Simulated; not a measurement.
## CH5AlN (charge +1): single-point calculation

The run: single-point calculation of CH5AlN, charge +1. Method and program: RKS PBE0-D4/def2-TZVPP.

The geometry comes from this level: PBE0-D4/def2-TZVP.

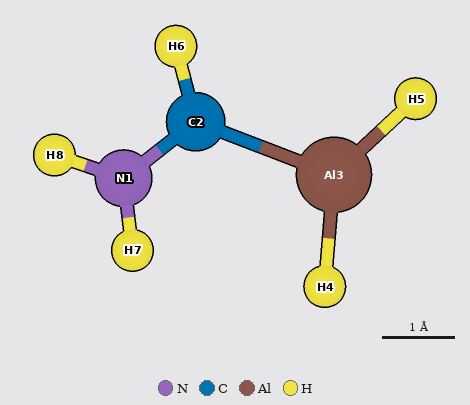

**Figure 1.** The input geometry (ball-and-stick view, seen on its broad side; atoms are numbered from 1 in the order of the input). Sticks mark near contacts.

Key numbers

| quantity | value |
| --- | --- |
| outcome | converged |
| total energy | −9192.4954 eV |
| mean-field energy | −9192.4193 eV |
| dispersion energy | −0.0760 eV |
| SCF solution under orbital rotations | stable |
| HOMO | −13.59 eV |
| LUMO | −8.10 eV |
| hardware | 2 threads of Arm Neoverse V2, 23 GiB of memory available, shared host |
| wall time | 1.5 s (CPU time 2.9 s) |
| peak memory | 0.3 GiB |

Input
```yaml
crystal:
  periodic: [false, false, false]
  atoms:
    - {symbol: N, position_ang: [0.510104, -0.987387, 0.586859]}
    - {symbol: C, position_ang: [-0.107353, 0.132867, 0.614195]}
    - {symbol: Al, position_ang: [-0.559376, 1.134292, -1.137042]}
    - {symbol: H, position_ang: [0.002433, 0.251605, -2.307742]}
    - {symbol: H, position_ang: [-1.322409, 2.484295, -0.971225]}
    - {symbol: H, position_ang: [-0.351297, 0.472672, 1.622847]}
    - {symbol: H, position_ang: [0.794031, -1.412727, -0.293221]}
    - {symbol: H, position_ang: [0.751112, -1.512229, 1.425478]}
basis:
  gaussian: {orbitals: def2-TZVPP}
total_charge: 1
hamiltonian: {xc: pbe0, dispersion: d4}
output: {orbitals: {seedname: orbitals}}
```

Command:
```bash
dft run in.yaml --threads 2 --pin off --events-out ev --progress --plain --max-ram 4352MiB
```

The program's output
```
Functional definition: PBE0
  name "PBE0"
  cite "Adamo & Barone, J. Chem. Phys. 110, 6158 (1999) doi:10.1063/1.478522"
  cite "Perdew, Burke & Ernzerhof, Phys. Rev. Lett. 77, 3865 (1996) doi:10.1103/PhysRevLett.77.3865"
  parent pbe
  parameter a = 0.25
  parameter kappa = 0.804
  parameter beta = 0.06672455060314922
  exchange = (1 - a)*pbe_x(kappa = kappa, mu = beta*pi^2/3) + a*exact_x
  correlation = pbe_c(beta = beta)
930 factors; their error is unknown
mean field evaluation 1: about -9183.3590 eV, gradient 6.8e1 eV
mean field evaluation 2: about -9177.7344 eV, gradient 8.1e1 eV
mean field evaluation 4: about -9192.3029 eV, gradient 6.8e0 eV
mean field evaluation 8: about -9192.4193 eV, gradient 3.0e-2 eV
mean field -9192.41931161 eV, -337.8151788560 hartree, gradient 3.0e-5 eV, S^2 0.000000; 0 other end points of the search recorded, 0 dependent functions left out
reference -9192.41934266 eV, -337.8151799970 hartree; 15, 15 occupied and 159, 159 virtual orbitals, 930 factors
Total energy: -9192.49535994 eV, -337.8179735808 hartree
```

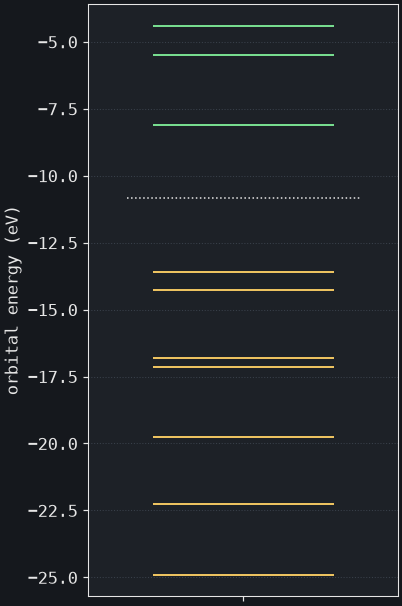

**Figure 2.** Orbital energies near the frontier; the dotted line parts filled from empty levels, and levels within 0.02 eV of each other stand side by side. Highest filled −13.59 eV, lowest empty −8.10 eV, 5.49 eV apart.
